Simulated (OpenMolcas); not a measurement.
Co²⁺: multiconfigurational calculation

- system: Co²⁺, among 5 point charges of −1 e at 1.84 Å, square pyramid (C4v), axial distortion 1.08, whose field is part of the energies.
- method: state-averaged CASSCF, active space 7 electrons in the shell 3d, basis ANO-RCC-VTZP, DKH2 scalar Hamiltonian, spin-orbit coupling by RASSI with atomic mean-field integrals (OpenMolcas)

### Input file
```
&GATEWAY
Coord
1

Co 0.0 0.0 0.0
Basis=ANO-RCC-VTZP
Group=NoSym
NoMove
AngMom=0.0 0.0 0.0
AMFI
XField
5 Angstrom 0
1.840000 0.000000 0.000000 -1.000000
0.000000 1.840000 0.000000 -1.000000
-1.840000 0.000000 0.000000 -1.000000
0.000000 -1.840000 0.000000 -1.000000
0.000000 0.000000 1.987200 -1.000000
&SEWARD
&RASSCF
FileOrb=start.orb
Symmetry=1
Spin=4
nActEl=7 0 0
Inactive=9
Ras2=5
CIRoot=10 10 1
SDav=10
CIMx=300
Iter=120 100
PrWF=0.3
OrbListing=Nothing
MaxOrb=0
>>> COPY $Project.JobIph JOB001
&RASSCF
FileOrb=start.orb
Symmetry=1
Spin=2
nActEl=7 0 0
Inactive=9
Ras2=5
CIRoot=40 40 1
SDav=40
CIMx=300
Iter=120 100
PrWF=0.3
OrbListing=Nothing
MaxOrb=0
>>> COPY $Project.JobIph JOB002
&RASSI
NrOfJobIphs=2 10 40
1 2 3 4 5 6 7 8 9 10
1 2 3 4 5 6 7 8 9 10 11 12 13 14 15 16 17 18 19 20 21 22 23 24 25 26 27
28 29 30 31 32 33 34 35 36 37 38 39 40
IphNames
JOB001
JOB002
EJob
SpinOrbit
DIPRint=1.0
SOCoupling=1000.0
Subsets=2
Property=9
'ANGMOM' 1 'ANGMOM' 2 'ANGMOM' 3 'MLTPL  1' 1 'MLTPL  1' 2 'MLTPL  1' 3
'AMFI' 1 'AMFI' 2 'AMFI' 3
SOProperty=3
'ANGMOM' 1 'ANGMOM' 2 'ANGMOM' 3
```

The file start.orb holds starting orbitals from an earlier step. A driver script formed the levels outside the program, from RASSI's spin-orbit matrix and the active-space energies, averaged over the components of each term or state.

Hardware: 1 thread of Arm Neoverse V1, 24 GiB of memory available, shared host.

Run as:
```bash
OMP_NUM_THREADS=1 MOLCAS_MEM=1689 MOLCAS_PROJECT=a pymolcas a.inp > a.log  # once for each step of the input, in one work folder
```

### Log (extracts)
```
--- SEWARD ---
Basis set label: CO.ANO-RCC...6S5P3D2F1G.

      Electronic valence basis set:
      ------------------
      Associated Effective Charge  27.000000 au
      Associated Actual Charge     27.000000 au
      Nuclear Model: Point charge

      Shell  nPrim  nBasis  Cartesian Spherical Contaminant
         s      21       6        X
         p      15       5        X
         d      10       3                 X
         f       6       2                 X
         g       4       1                 X
                  Relativistic Douglas-Kroll-Hess integrals:
                    - DKH order of Hamiltonian: 2
                    - DKH order of Properties : 0
                  Atomic mean-field integrals
--- RASSCF ---
Wave function specifications:
      -----------------------------

      Number of closed shell electrons          18
      Number of electrons in active shells       7
      Max number of holes in RAS1 space          0
      Max nr of electrons in RAS3 space          0
      Number of inactive orbitals                9
      Number of active orbitals                  5
      Number of secondary orbitals              45
      Spin quantum number                      1.5
      State symmetry                             1
Orbital specifications:
      -----------------------

      Symmetry species                           1
                                                 a
      Frozen orbitals                            0
      Inactive orbitals                          9
      Active orbitals                            5
      RAS1 orbitals                              0
      RAS2 orbitals                              5
      RAS3 orbitals                              0
      Secondary orbitals                        45
      Deleted orbitals                           0
      Number of basis functions                 59
      Number of CSFs                            10
      Number of root(s) required                10
      Iter CI   SX   CI       RASSCF       Energy    max ROT     max BLB   max BLB  Level Ln srch  Step   QN
          iter iter root      energy       change     param      element    value   shift minimum  type update
 Nr of preliminary CI iterations:   1
      Total energies have been shifted. Add                -1000.00 au
        1   1   15    0  -393.76360759    0.00E+00  -9.35E-02   14  31 1  2.61E-01*  0.15   0.00    SX    NO
        2   1   15    0  -393.80506483   -4.15E-02*  4.57E-02    9  23 1  2.06E-01*  0.40   0.00    SX    NO
        3   1   14    0  -393.82230348   -1.72E-02*  3.25E-02    8  22 1 -1.24E-01*  0.22   0.00    SX    NO
        4   1   14    0  -393.82760152   -5.30E-03* -2.44E-02    9  23 1  9.22E-02*  0.34   0.00    SX    NO
        5   1   13    0  -393.83106523   -3.46E-03* -9.50E-03    8  22 1 -6.68E-02*  0.25   0.59    LS   YES
        6   1   11    0  -393.83425452   -3.19E-03*  5.53E-03   12  15 1 -5.33E-03*  0.28   1.05    QN   YES
        7   1   10    0  -393.83435124   -9.67E-05*  5.57E-03   12  15 1 -3.19E-03*  0.29   2.02    LS   YES
        8   1   11    0  -393.83438427   -3.30E-05* -1.80E-03    9  23 1  3.20E-03*  0.29   1.01    QN   YES
        9   1    9    0  -393.83439342   -9.15E-06* -4.22E-04    9  23 1  5.52E-04*  0.29   1.21    QN   YES
       10   1    9    0  -393.83439392   -5.06E-07*  6.70E-05   11  28 1  9.82E-05   0.28   1.13    QN   YES
       11   1    7    0  -393.83439395   -2.79E-08*  1.59E-05    8  22 1 -3.23E-05   0.28   1.22    QN   YES
       12   1    4    0  -393.83439395   -1.65E-09   1.75E-06    7  21 1 -4.31E-06   0.29   1.03    QN   YES
      Convergence after 12 iterations
       13   1    4    0  -393.83439395   -1.14E-11   1.75E-06    9  29 1  4.42E-07   0.29   1.03    QN   YES
      Natural orbitals and occupation numbers for root  1
      sym 1:   1.088299   1.911701   1.000000   1.911701   1.088299
      Natural orbitals and occupation numbers for root  2
      sym 1:   1.000000   1.956645   1.956645   1.043355   1.043355
      Natural orbitals and occupation numbers for root  3
      sym 1:   1.956645   1.043355   1.000000   1.956645   1.043355
::    RASSCF root number  1 Total energy:  -1393.87155651
::    RASSCF root number  2 Total energy:  -1393.86819796
::    RASSCF root number  3 Total energy:  -1393.86819796
::    RASSCF root number  4 Total energy:  -1393.86341530
::    RASSCF root number  5 Total energy:  -1393.85300947
::    RASSCF root number  6 Total energy:  -1393.85300947
::    RASSCF root number  7 Total energy:  -1393.84726928
::    RASSCF root number  8 Total energy:  -1393.78344504
::    RASSCF root number  9 Total energy:  -1393.78344504
::    RASSCF root number 10 Total energy:  -1393.75239350
--- RASSCF ---
Wave function specifications:
      -----------------------------

      Number of closed shell electrons          18
      Number of electrons in active shells       7
      Max number of holes in RAS1 space          0
      Max nr of electrons in RAS3 space          0
      Number of inactive orbitals                9
      Number of active orbitals                  5
      Number of secondary orbitals              45
      Spin quantum number                      0.5
      State symmetry                             1
Orbital specifications:
      -----------------------

      Symmetry species                           1
                                                 a
      Frozen orbitals                            0
      Inactive orbitals                          9
      Active orbitals                            5
      RAS1 orbitals                              0
      RAS2 orbitals                              5
      RAS3 orbitals                              0
      Secondary orbitals                        45
      Deleted orbitals                           0
      Number of basis functions                 59
      Number of CSFs                            40
      Number of root(s) required                40
      Iter CI   SX   CI       RASSCF       Energy    max ROT     max BLB   max BLB  Level Ln srch  Step   QN
          iter iter root      energy       change     param      element    value   shift minimum  type update
 Nr of preliminary CI iterations:   1
      Total energies have been shifted. Add                -1000.00 au
        1   1   12    0  -393.71339754    0.00E+00   5.37E-03   14  31 1 -1.56E-02*  0.28   0.00    SX    NO
        2   1   11    0  -393.71364654   -2.49E-04* -2.28E-03    7  23 1 -1.56E-02*  0.26   0.00    SX    NO
        3   1   12    0  -393.71370306   -5.65E-05* -2.15E-03    7  23 1  8.52E-03*  0.27   0.00    SX    NO
        4   1   11    0  -393.71373216   -2.91E-05*  1.56E-03    7  23 1 -7.27E-03*  0.26   0.00    SX    NO
        5   1   11    0  -393.71374829   -1.61E-05* -6.71E-04    7  23 1  5.38E-03*  0.27   0.57    LS   YES
        6   1    9    0  -393.71377096   -2.27E-05*  1.73E-04   12  15 1 -1.59E-04*  0.27   1.00    QN   YES
        7   1    8    0  -393.71377107   -1.14E-07*  1.97E-04   12  15 1 -9.08E-05   0.27   2.14    LS   YES
        8   1    8    0  -393.71377112   -4.53E-08* -2.18E-05    7  23 1  4.29E-05   0.27   1.00    QN   YES
        9   1    7    0  -393.71377112   -5.85E-09  -9.58E-06    7  23 1  1.93E-05   0.27   1.43    QN   YES
      Convergence after  9 iterations
       10   1    7    0  -393.71377113   -7.02E-10  -9.58E-06   14  31 1 -8.22E-07   0.27   1.43    QN   YES
      Natural orbitals and occupation numbers for root  1
      sym 1:   1.778509   1.833083   1.132364   1.833083   0.422962
      Natural orbitals and occupation numbers for root  2
      sym 1:   1.272354   1.727604   1.181101   1.727604   1.091337
      Natural orbitals and occupation numbers for root  3
      sym 1:   1.771938   1.599630   1.567217   1.350639   0.710576
::    RASSCF root number  1 Total energy:  -1393.78989150
::    RASSCF root number  2 Total energy:  -1393.78458657
::    RASSCF root number  3 Total energy:  -1393.78325731
::    RASSCF root number  4 Total energy:  -1393.78325731
::    RASSCF root number  5 Total energy:  -1393.77897297
::    RASSCF root number  6 Total energy:  -1393.77560624
::    RASSCF root number  7 Total energy:  -1393.77560624
::    RASSCF root number  8 Total energy:  -1393.77559700
::    RASSCF root number  9 Total energy:  -1393.77365808
::    RASSCF root number 10 Total energy:  -1393.76637016
::    RASSCF root number 11 Total energy:  -1393.76637016
::    RASSCF root number 12 Total energy:  -1393.75818355
::    RASSCF root number 13 Total energy:  -1393.75245681
::    RASSCF root number 14 Total energy:  -1393.75230730
::    RASSCF root number 15 Total energy:  -1393.75230730
::    RASSCF root number 16 Total energy:  -1393.74976422
::    RASSCF root number 17 Total energy:  -1393.74648825
::    RASSCF root number 18 Total energy:  -1393.74648825
::    RASSCF root number 19 Total energy:  -1393.74493328
::    RASSCF root number 20 Total energy:  -1393.74084365
::    RASSCF root number 21 Total energy:  -1393.73737970
::    RASSCF root number 22 Total energy:  -1393.73649143
::    RASSCF root number 23 Total energy:  -1393.73649143
::    RASSCF root number 24 Total energy:  -1393.73480918
::    RASSCF root number 25 Total energy:  -1393.73398914
::    RASSCF root number 26 Total energy:  -1393.73372059
::    RASSCF root number 27 Total energy:  -1393.73195768
::    RASSCF root number 28 Total energy:  -1393.73195768
::    RASSCF root number 29 Total energy:  -1393.66957725
::    RASSCF root number 30 Total energy:  -1393.66957725
--- RASSI ---
SPIN-FREE ENERGIES:
  (Shifted by EMIN (a.u.) =      -1393.8715565071)

 SF State       Relative EMIN(au)   Rel lowest level(eV)    D:o, cm**(-1)      L_eff

     1             0.0000000000        0.0000000000              0.0000         3.0
     2             0.0033585447        0.0913906559            737.1154         3.0
     3             0.0033585447        0.0913906559            737.1154         3.0
     4             0.0081412095        0.2215335970           1786.7890         3.0
     5             0.0185470351        0.5046905369           4070.6037         3.0
     6             0.0185470351        0.5046905369           4070.6037         3.0
     7             0.0242872258        0.6608890833           5330.4299         3.0
    11             0.0816650064        2.2222180306          17923.3972         4.0
    12             0.0869699389        2.3665726002          19087.6953         4.1
     8             0.0881114665        2.3976351483          19338.2316         1.1
     9             0.0881114665        2.3976351483          19338.2316         1.1
    13             0.0882991958        2.4027435234          19379.4335         4.0
    14             0.0882991958        2.4027435234          19379.4335         4.0
    15             0.0925835412        2.5193264984          20319.7386         4.0
    16             0.0959502668        2.6109397709          21058.6494         4.2
    17             0.0959502668        2.6109397709          21058.6494         4.2
    18             0.0959595048        2.6111911484          21060.6769         4.0
    19             0.0978984305        2.6639520046          21486.2219         4.0
    20             0.1051863443        2.8622662431          23085.7341         4.4
    21             0.1051863443        2.8622662431          23085.7341         4.4
    22             0.1133729610        3.0850354307          24882.4888         2.9
    23             0.1190996985        3.2408678985          26139.3624         4.2
    10             0.1191630047        3.2425905459          26153.2565         1.1
    24             0.1192492092        3.2449362909          26172.1762         2.7
    25             0.1192492092        3.2449362909          26172.1762         2.7
    26             0.1217922857        3.3141369285          26730.3170         4.8
    27             0.1250682534        3.4032805508          27449.3088         4.8
    28             0.1250682534        3.4032805508          27449.3088         4.8
    29             0.1266232271        3.4455935410          27790.5861         4.9
    30             0.1307128540        3.5568779573          28688.1554         2.3
    31             0.1341768050        3.6511368665          29448.4048         4.8
    32             0.1350650820        3.6753081148          29643.3591         4.7
    33             0.1350650820        3.6753081148          29643.3591         4.7
    34             0.1367473297        3.7210844055          30012.5698         2.2
    35             0.1375673686        3.7433988026          30192.5475         4.7
    36             0.1378359213        3.7507064921          30251.4880         2.2
    37             0.1395988223        3.7986774724          30638.4001         2.2
    38             0.1395988223        3.7986774724          30638.4001         2.2
    39             0.2019792561        5.4961355508          44329.3228         3.0
    40             0.2019792561        5.4961355508          44329.3228         3.0
Eigenvalues of complex Hamiltonian:
   -----------------------------------
  (Shifted by EMIN (a.u.) =      -1393.8715565071)

 SO State       Relative EMIN(au)   Rel lowest level(eV)    D:o, cm**(-1)     J-value

     1            -0.0023195993        0.0000000000              0.0000         4.3
     2            -0.0023195993        0.0000000000              0.0000         4.3
     3            -0.0014913826        0.0225369244            181.7726         3.9
     4            -0.0014913826        0.0225369244            181.7726         3.9
     5             0.0017505919        0.1107555445            893.3037         3.4
     6             0.0017505919        0.1107555445            893.3037         3.4
     7             0.0031064002        0.1476489695           1190.8693         3.2
     8             0.0031064002        0.1476489695           1190.8693         3.2
     9             0.0036622753        0.1627751011           1312.8697         2.8
    10             0.0036622753        0.1627751011           1312.8697         2.8
    11             0.0048686088        0.1956011074           1577.6293         2.2
    12             0.0048686088        0.1956011074           1577.6293         2.2
    13             0.0082921566        0.2887605895           2329.0112         2.1
    14             0.0082921566        0.2887605895           2329.0112         2.1
    15             0.0092410859        0.3145822709           2537.2771         2.1
    16             0.0092410859        0.3145822709           2537.2771         2.1
    17             0.0157335931        0.4912523922           3962.2178         2.0
    18             0.0157335931        0.4912523922           3962.2178         2.0
    19             0.0172095204        0.5314144199           4286.1464         2.5
    20             0.0172095204        0.5314144199           4286.1464         2.5
    21             0.0187502706        0.5733403690           4624.3019         2.8
    22             0.0187502706        0.5733403690           4624.3019         2.8
    23             0.0211362756        0.6382668734           5147.9695         2.1
    24             0.0211362756        0.6382668734           5147.9695         2.1
    25             0.0249843217        0.7429775410           5992.5180         2.3
    26             0.0249843217        0.7429775410           5992.5180         2.3
    27             0.0255684896        0.7588735583           6120.7280         1.8
    28             0.0255684896        0.7588735583           6120.7280         1.8
    29             0.0807872836        2.2614534910          18239.8525         2.7
    30             0.0807872836        2.2614534910          18239.8525         2.7
    31             0.0860618263        2.4049811106          19397.4808         2.4
    32             0.0860618263        2.4049811106          19397.4808         2.4
    33             0.0867114627        2.4226586177          19540.0595         1.4
    34             0.0867114627        2.4226586177          19540.0595         1.4
    35             0.0869090645        2.4280356369          19583.4281         2.5
    36             0.0869090645        2.4280356369          19583.4281         2.5
    37             0.0876648624        2.4486019449          19749.3066         2.9
    38             0.0876648624        2.4486019449          19749.3066         2.9
    39             0.0879137020        2.4553732141          19803.9205         1.7
    40             0.0879137020        2.4553732141          19803.9205         1.7
    41             0.0888077295        2.4797009414          20000.1369         1.5
Weights of the five most important spin-orbit-free states for each spin-orbit state.

 SO State  Total energy (au)           Spin-free states, spin, and weights
 -------------------------------------------------------------------------------------------------------
    1        -0.002320       1 1.5  0.7239    3 1.5  0.1338    2 1.5  0.1338    4 1.5  0.0055   19 0.5  0.0008
    2        -0.002320       1 1.5  0.7239    3 1.5  0.1338    2 1.5  0.1338    4 1.5  0.0055   19 0.5  0.0008
    3        -0.001491       1 1.5  0.7242    2 1.5  0.1278    3 1.5  0.1278    4 1.5  0.0159    5 1.5  0.0013
    4        -0.001491       1 1.5  0.7242    3 1.5  0.1278    2 1.5  0.1278    4 1.5  0.0159    5 1.5  0.0013
    5         0.001751       3 1.5  0.4138    2 1.5  0.4138    4 1.5  0.1177    1 1.5  0.0440    6 1.5  0.0032
    6         0.001751       3 1.5  0.4138    2 1.5  0.4138    4 1.5  0.1177    1 1.5  0.0440    6 1.5  0.0032
    7         0.003106       2 1.5  0.4462    3 1.5  0.4462    4 1.5  0.0793    1 1.5  0.0174    6 1.5  0.0049
    8         0.003106       2 1.5  0.4462    3 1.5  0.4462    4 1.5  0.0793    1 1.5  0.0174    5 1.5  0.0049
    9         0.003662       3 1.5  0.3590    2 1.5  0.3590    1 1.5  0.2219    4 1.5  0.0539    7 1.5  0.0030
   10         0.003662       2 1.5  0.3590    3 1.5  0.3590    1 1.5  0.2219    4 1.5  0.0539    7 1.5  0.0030
   11         0.004869       2 1.5  0.3260    3 1.5  0.3260    1 1.5  0.2278    4 1.5  0.0856    5 1.5  0.0161
   12         0.004869       2 1.5  0.3260    3 1.5  0.3260    1 1.5  0.2278    4 1.5  0.0856    6 1.5  0.0161
```

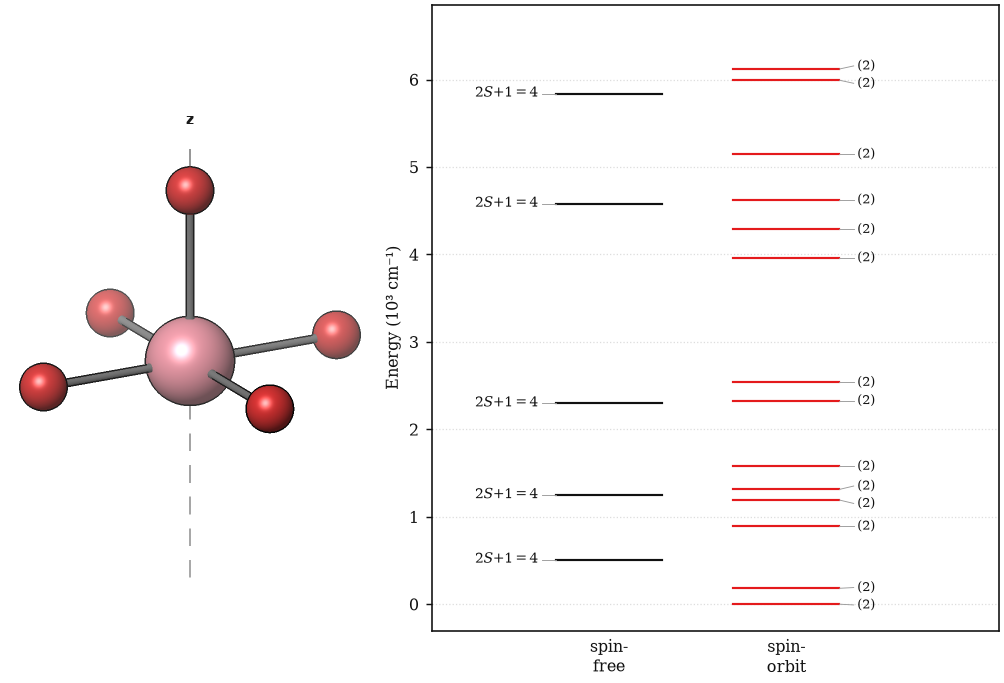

Figure 1. Co²⁺ (3d⁷) among 5 point charges of −1 e at 1.84 Å, arranged as: square pyramid (C4v), axial distortion 1.08, with its levels. Labels give the representation in O, Td, D4 or D3 as the site allows (double group for half-integer spin) where it could be assigned and, in brackets, the degeneracy; spin-free states, where drawn, share the zero of the spin-orbit levels. The ground level is a Kramers doublet, 100 % from states of spin multiplicity 4. Its principal g values are 1.77, 6.23 and 6.23, easy-plane. The next level lies at 182 cm⁻¹.

### Summary

- outcome: converged
- energy of the lowest spin-free term: −1393.87156 hartree
- energy of the lowest spin-orbit level: −1393.87388 hartree
- largest spread among components of a term: 0.0 cm⁻¹
- wall time: 13 s

### Notes

Without dynamic correlation the splittings between terms come out too large, often by 20 to 50 %. Limits: point charges lack covalency, field too small at true ligand charges; small active space favours high spin, ground spin may be wrong.
